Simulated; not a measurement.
**Single-point calculation of Mo**

The run: single-point calculation of Mo (slab, 9 atoms in the cell). Method and program: DFT, PBEsol, plane waves, PAW, no spin polarisation.

The structure derives from an entry of the Crystallography Open Database. Figures and captions count atoms from 1; the log counts them from 0 in places.

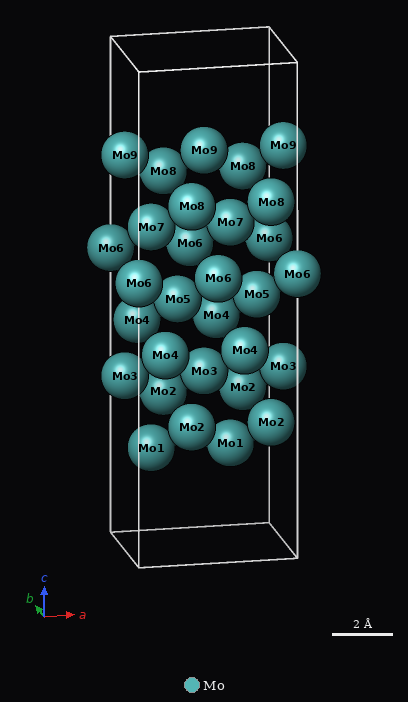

The input geometry (spheres-only view of the 2 × 1 repeat of the cell, with the vacuum cut short, seen slightly off an axis; atoms are numbered from 1 in the order of the input). An atom can appear more than once, as a periodic image.

Results in brief

- outcome: converged
- electrons treated: 126
- free energy: −44071.9483 eV
- Fermi energy: 7.563 eV
- gap on the k-point mesh: none (metallic)
- largest force (length of the vector): 1.784 eV/Å
- hardware: 2 threads of Arm Neoverse N1, 24 GiB of memory available, shared host
- wall time: 3.1 min (CPU time 6.1 min)
- peak memory: 0.92 GiB

Settings chosen away from the usual ones: kpoints.mp_grid.grid set to [16, 10, 1] (from [13, 8, 1]); scf.eigensolver.kind set to davidson.

The input
```yaml
crystal:
  lattice:
    - [2.7100592321, 0.0, 0.0]
    - [0.0, 4.4255081942, 0.0]
    - [0.0, 0.0, 25.2202733888]
  atoms:
    - { symbol: Mo, position: [0.3333333333, 0.5, 0.2973798057] }
    - { symbol: Mo, position: [0.6666666667, 0.0, 0.3480348543] }
    - { symbol: Mo, position: [0.0, 0.5, 0.3986899028] }
    - { symbol: Mo, position: [0.3333333333, 0.0, 0.4493449514] }
    - { symbol: Mo, position: [0.6666666667, 0.5, 0.5] }
    - { symbol: Mo, position: [0.0, 0.0, 0.5506550486] }
    - { symbol: Mo, position: [0.3333333333, 0.5, 0.6013100972] }
    - { symbol: Mo, position: [0.6666666667, 0.0, 0.6519651457] }
    - { symbol: Mo, position: [0.0, 0.5, 0.7026201943] }
basis:
  ecutwfc: 420
kpoints:
  mp_grid: { grid: [16, 10, 1] }
hamiltonian:
  xc: pbesol
scf:
  occupations: { method: gaussian, width: 0.1 }
  eigensolver: { kind: davidson }
output:
  forces: true
  eigenvalues: true
  stress: true
efield:
  axis: 3
  dipole_correction: true
  ramp_width: 0.04
```

Launched with:
```bash
dft run input.yaml --threads 2 --pin off --max-ram 5120MiB --backend cpu --events-out ev --progress --plain --runs-dir out
```

The program's output
```
Engine: dft, aarch64-unknown-linux-gnu
Pseudopotentials: kind: paw
Pseudopotential: Mo, paw, valence charge 14, recommended cutoff 420 eV (normal), Mo.paw
Functional definition: PBEsol
  exchange = pbesol_x
  correlation = pbesol_c
Crystal: 9 atoms, lattice volume = 302.477 Å³
Basis set: ecut = 420 eV, 5983 PW (Γ), exchange–correlation on 40×60×360 points (8 copies of the dense FFT grid, shifted against one another)
Bands: 76, of which v1, the nominal top of the filled ones, is band 63 counted from 1 (62 counted from 0)
Symmetry: 2 space group operations
k-points: 54 of 160 (time reversal used)
Non-local potential: Mo, projectors of the file, l = 0: 3, l = 1: 2, l = 2: 2, l = 3: 1
PAW form: soft (Blöchl's): semilocal exchange-correlation on the pseudo side does not see the compensation charge
PAW frozen core: Mo, regenerated for the run's functional, and the local potential with it (the file was generated under x = pbe(κ = 0.804, μ = 0.2195149727645171), c = pbe(β = 0.06672455060314922))
PAW one-centre angular grid: Mo, 590 points (default); XC on 64 Gauss nodes
Initial density: superposition of atomic densities (neutral atoms: chi_scale 0, normalization atom), corrected by the library's trained network
Initial wavefunctions: pseudopotential atomic-orbital guess
Functional: x = pbesol(κ = 0.804, μ = 0.12345679012345678), c = pbesol(β = 0.046)
SCF iter   1: F=—  HF=-44071.958138 eV  |F-HF|=—  |Δ(HF+E_count)|=         —  Δρ=5.03e-3  dr2=1.50e-1  ethr=1.77e-3  p=0.000 e·Å  D=5.20e-12 V/Å  ΔV_dip=-0.00 eV  dr2_dipole=1.74e-10  V_vac-E_F(+/−)=4.06/4.06 eV  ⟨swp⟩=5.7  Hψ=16382  notcnv=0
efield: sawtooth ramp at fractional position 0.9800 (placed from the atoms, in the widest stretch of the axis that holds none; the zero of the levels goes with the place), width 0.0400; the density the first Hamiltonian is built on has a dipole p = 0.000 e·Å; the dipole correction subtracts the counter field D = 5.20e-12 V/Å, which shifts the + side's vacuum level by -0.00 eV against the − side's; the planar-averaged density in the ramp window peaks in size at 1.5e-5 e/Å³
preconditioner: auto → LDOS  [metal: Δε(μ)=0.003 eV  Ē_g=3.950 eV  σ=0.100 eV  W_gap=0.02  n_scr=54 (ndim 8)  ℏωp=15.7 eV  f_vac=0.470  D(μ)=7.06/eV (n_scr^D=38)  β→1.0]
SCF iter   2: F=—  HF=-44071.954773 eV  |F-HF|=—  |Δ(HF+E_count)|=   3.37e-3  Δρ=2.63e-3  dr2=3.07e-2  ethr=1.19e-4  p=0.000 e·Å  D=8.80e-5 V/Å  ΔV_dip=-0.00 eV  dr2_dipole=1.46e-6  V_vac-E_F(+/−)=4.13/4.13 eV  ⟨swp⟩=3.6  Hψ=10310  notcnv=0
iter 3 solved again at ethr=1.26e-6 eV; its pass at ethr=2.43e-5 eV (dr2=1.59e-3 eV) is discarded
SCF iter   3: F=—  HF=-44071.948779 eV  |F-HF|=—  |Δ(HF+E_count)|=   5.99e-3  Δρ=5.45e-4  dr2=1.56e-3  ethr=1.26e-6  p=0.000 e·Å  D=7.60e-6 V/Å  ΔV_dip=-0.00 eV  dr2_dipole=3.44e-6  V_vac-E_F(+/−)=4.14/4.14 eV  ⟨swp⟩=4.5  Hψ=17406  notcnv=0
SCF iter   4: F=—  HF=-44071.948501 eV  |F-HF|=—  |Δ(HF+E_count)|=   2.78e-4  Δρ=1.83e-4  dr2=2.93e-4  ethr=1.24e-6  p=0.000 e·Å  D=2.01e-5 V/Å  ΔV_dip=-0.00 eV  dr2_dipole=9.43e-8  V_vac-E_F(+/−)=4.16/4.16 eV  ⟨swp⟩=3.3  Hψ=9242  notcnv=0
SCF iter   5: F=—  HF=-44071.948211 eV  |F-HF|=—  |Δ(HF+E_count)|=   2.90e-4  Δρ=6.35e-5  dr2=4.65e-5  ethr=2.32e-7  p=0.000 e·Å  D=1.12e-5 V/Å  ΔV_dip=-0.00 eV  dr2_dipole=7.26e-8  V_vac-E_F(+/−)=4.16/4.16 eV  ⟨swp⟩=3.3  Hψ=9045  notcnv=0
SCF iter   6: F=—  HF=-44071.948317 eV  |F-HF|=—  |Δ(HF+E_count)|=   1.06e-4  Δρ=2.97e-5  dr2=6.40e-6  ethr=3.69e-8  p=0.000 e·Å  D=7.70e-6 V/Å  ΔV_dip=-0.00 eV  dr2_dipole=1.37e-8  V_vac-E_F(+/−)=4.18/4.18 eV  ⟨swp⟩=4.3  Hψ=9050  notcnv=0
SCF iter   7: F=—  HF=-44071.948317 eV  |F-HF|=—  |Δ(HF+E_count)|=   1.36e-7  Δρ=1.02e-5  dr2=6.49e-7  ethr=5.08e-9  p=0.000 e·Å  D=4.76e-6 V/Å  ΔV_dip=-0.00 eV  dr2_dipole=7.84e-11  V_vac-E_F(+/−)=4.18/4.18 eV  ⟨swp⟩=3.9  Hψ=9132  notcnv=0
SCF iter   8: F=-44071.948317 eV  HF=-44071.948317 eV  |F-HF|=6.02e-8  |Δ(HF+E_count)|=   5.15e-7  Δρ=3.93e-6  dr2=8.29e-8  ethr=5.15e-10  p=0.000 e·Å  D=2.71e-6 V/Å  ΔV_dip=-0.00 eV  dr2_dipole=2.57e-12  V_vac-E_F(+/−)=4.18/4.18 eV  ⟨swp⟩=4.7  Hψ=9182  notcnv=0
SCF 1 converged in 8 iterations: F = -44071.948317 eV  dr2 = 8.29e-8
  Residual-converged pass: ⟨swp⟩=4.9  Hψ=11570  notcnv=0  max |occ|·‖R‖ = 6.3e-6 eV (tolerance 6.7e-6 eV)  dr2=8.91e-8  dr2_onsite=4.54e-10  max |Δocc| = 9.9e-9
  greatest PAW one-centre occupation: 0.999 electrons in one spin orbital (limit 2), on the Mo atom at site 0 (counted from 0), in its partial waves of l = 0
SCF converged after 8 iterations
Free energy (F): -44071.948317 eV
Harris-Foulkes:  -44071.948317 eV  (|F-HF|=6.02e-8)
Internal energy: -44071.913239 eV  (E = F + TS)
E sigma→0 (E₀):  -44071.930778 eV
Entropy (-TS):   -0.035079 eV (-3.898 meV/atom)
Fermi energy:    7.563314 eV
Dipole field:    D = 0.000001 V/Å  (p = 0.000001 e·Å, saw-weighted, corrected)
Work function:   Φ+ = 4.1817 eV   Φ− = 4.1817 eV
Levels:          The Fermi level and band energies are counted from a zero that moves with the ramp; work functions are not
--- Per-component energies (eV) ---
  E_band       = -2179.064827
  E_kinetic    = 3960.297376
  E_local      = -156239.016313  (includes V_loc(G=0)·N_el)
  E_nonlocal   = 1305.834127
  E_hartree    = 76074.231257
  E_xc         = -1634.767556
  E_vxc        = -2047.105011  (∫ρ·V_xc dr)
  E_paw        = -28295.125616  (= ΣΔE_a)
  E_vpaw       = -1307.530393  (= ΣTr[D̂ρ^β])
  E_aug_tail   = 0.000361  (compensation charges beyond the density's cutoff)
  E_efield     = 0.000000  (sawtooth field / dipole correction)
  E_vefield    = 0.000000  (∫n·V_field dr)
  E_ewald      = 60754.749431
  E_core_change = 1.883694  (= ΣΔE_core)
  E_smearing   = -0.035079  (= −TS)
  E_closure    = -0.000000  (closes the sum)
  Σ components = -44071.948317   (vs F -44071.948317, Δ=0.00e0)
--- Forces (eV/Å), atoms counted from 1 ---
  atom   1  Mo    -0.05226908     0.00000000     1.78358987
  atom   2  Mo    -0.21130199     0.00000000    -0.88006710
  atom   3  Mo     0.30258299    -0.00000000    -0.72860652
  atom   4  Mo     0.03834455    -0.00000000    -0.27550266
  atom   5  Mo    -0.00000903     0.00000000     0.00000463
  atom   6  Mo    -0.03833611     0.00000000     0.27551402
  atom   7  Mo    -0.30257970     0.00000000     0.72862853
  atom   8  Mo     0.21129202    -0.00000000     0.88005183
  atom   9  Mo     0.05227928    -0.00000000    -1.78361491
  max |Σ_I F_I| component: 2.92e-6 eV/Å
--- Stress (GPa, compression-positive) ---
       -5.064259       0.000000       0.269905
        0.000000      -4.451232       0.000000
        0.269905       0.000000      -3.737335
  P = ⅓ Tr σ = -4.4176 GPa (-44.176 kbar)
--- Band table (eV; the first three rows and the last of 54) ---
  k-point 0: bands = ["-53.6153", "-53.5671", "-53.4368", "-53.3471", "-53.3456", "-53.3328", "-53.2915", "-53.2057", "-53.2054", "-28.3117", "-28.1686", "-28.0212", "-27.9667", "-27.9054", "-27.8111", "-27.6848", "-27.6532", "-27.4468", "-27.4450", "-27.4339", "-27.3510", "-27.2042", "-27.1667", "-27.0611", "-27.0481", "-27.0005", "-26.9871", "-26.9699", "-26.9342", "-26.9129", "-26.8968", "-26.8888", "-26.8689", "-26.8632", "-26.7424", "-26.7410", "0.6000", "1.5071", "2.4279", "2.6441", "3.1873", "3.4028", "3.6008", "3.8091", "3.8473", "4.2372", "4.5698", "4.7410", "4.7967", "5.0819", "5.3160", "5.4541", "5.4551", "5.4857", "5.7380", "5.8250", "5.8327", "6.0588", "6.0749", "6.0844", "6.4203", "6.5007", "7.1390", "7.4509", "7.6033", "8.2607", "8.4898", "8.5307", "8.8667", "8.9799", "9.0450", "9.2532", "9.2982", "9.2998", "9.3813", "9.3885"]
  k-point 1: bands = ["-53.6091", "-53.5622", "-53.4341", "-53.3484", "-53.3456", "-53.3367", "-53.2951", "-53.2084", "-53.2081", "-28.2821", "-28.1580", "-28.0606", "-28.0409", "-27.9012", "-27.7632", "-27.7092", "-27.5877", "-27.4637", "-27.4528", "-27.3965", "-27.3418", "-27.1985", "-27.1888", "-27.0720", "-27.0398", "-27.0105", "-26.9751", "-26.9627", "-26.9602", "-26.9097", "-26.9039", "-26.8847", "-26.8792", "-26.8606", "-26.7412", "-26.7397", "0.7082", "1.5865", "2.4697", "2.6363", "3.1899", "3.2817", "3.4678", "3.7382", "3.8241", "4.2691", "4.5821", "4.6547", "4.6742", "4.9524", "5.1684", "5.3513", "5.6120", "5.7387", "5.8184", "5.9444", "6.0159", "6.0566", "6.1197", "6.2920", "6.4490", "6.5560", "7.2511", "7.2863", "7.7450", "8.2961", "8.5679", "8.6034", "8.8784", "8.9171", "9.0242", "9.1918", "9.2505", "9.2615", "9.3520", "9.3627"]
  k-point 2: bands = ["-53.5913", "-53.5485", "-53.4277", "-53.3569", "-53.3504", "-53.3390", "-53.3043", "-53.2159", "-53.2153", "-28.1987", "-28.1530", "-28.1269", "-28.1139", "-27.9606", "-27.7375", "-27.6653", "-27.4973", "-27.4789", "-27.4422", "-27.3432", "-27.3123", "-27.2446", "-27.1898", "-27.0853", "-27.0689", "-27.0015", "-27.0005", "-26.9863", "-26.9495", "-26.9352", "-26.9073", "-26.8700", "-26.8699", "-26.8663", "-26.7398", "-26.7370", "1.0205", "1.8141", "2.5451", "2.6415", "2.9100", "3.1843", "3.3289", "3.5824", "3.7858", "4.3660", "4.4884", "4.5007", "4.6444", "4.7872", "4.9432", "5.2878", "5.6652", "5.8274", "5.8424", "5.9238", "6.0681", "6.3011", "6.5141", "6.5920", "6.8400", "6.8899", "7.1560", "7.5144", "8.0040", "8.4299", "8.6232", "8.6896", "8.7821", "8.9493", "8.9614", "9.0443", "9.1504", "9.1655", "9.1922", "9.2611"]
  k-point 53: bands = ["-53.3808", "-53.3717", "-53.3120", "-53.2704", "-53.2387", "-53.2240", "-53.2155", "-53.1185", "-53.1184", "-28.3318", "-28.3105", "-28.2309", "-28.1774", "-28.0997", "-28.0446", "-28.0167", "-27.9171", "-27.8885", "-27.6557", "-27.6406", "-27.6081", "-27.6027", "-27.4868", "-27.4541", "-27.4122", "-27.3761", "-27.3281", "-27.2955", "-27.2825", "-27.2115", "-27.1217", "-27.0706", "-27.0165", "-26.9880", "-26.9116", "-26.9023", "2.3897", "2.4103", "3.0786", "3.1143", "3.3467", "3.4376", "3.8625", "3.8947", "4.0714", "4.2238", "4.3282", "4.3514", "4.4775", "4.6560", "4.6752", "4.9576", "5.1083", "5.2117", "5.8113", "6.1269", "6.2357", "6.2739", "6.8238", "6.8580", "6.9523", "7.9768", "8.1396", "8.2232", "8.5098", "8.5285", "8.7306", "8.8094", "8.8233", "8.8826", "9.0070", "9.3447", "9.7711", "10.1627", "10.5140", "10.5376"]
```

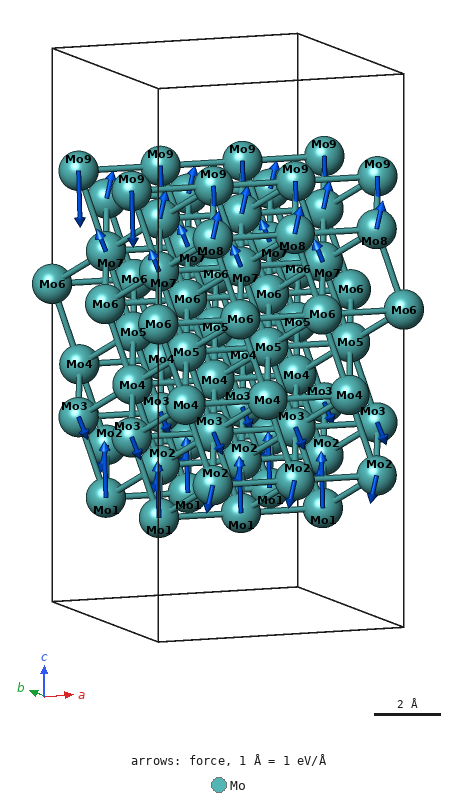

Forces on the atoms as blue arrows (ball-and-stick view of the 3 × 2 repeat of the cell, with the vacuum cut short, seen slightly off an axis; atoms are numbered from 1 in the order of the input). The largest act on Mo1, Mo9 (1.78 eV/Å); Mo2, Mo8 (0.91 eV/Å); Mo3, Mo7 (0.79 eV/Å). The geometry is not a stationary point of this energy.

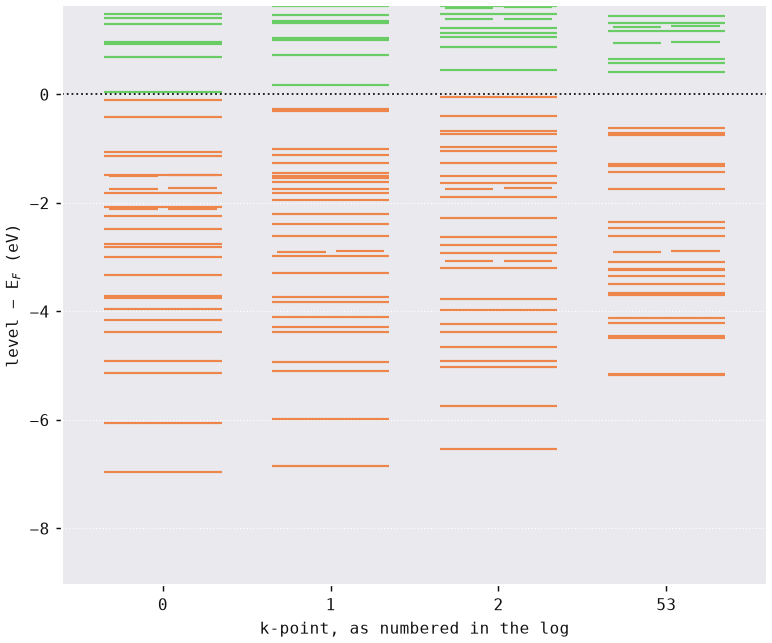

Kohn–Sham levels near the Fermi level (dotted) at the few k-points that the log prints; levels within 0.02 eV of each other stand side by side. The system is metallic on the full mesh.
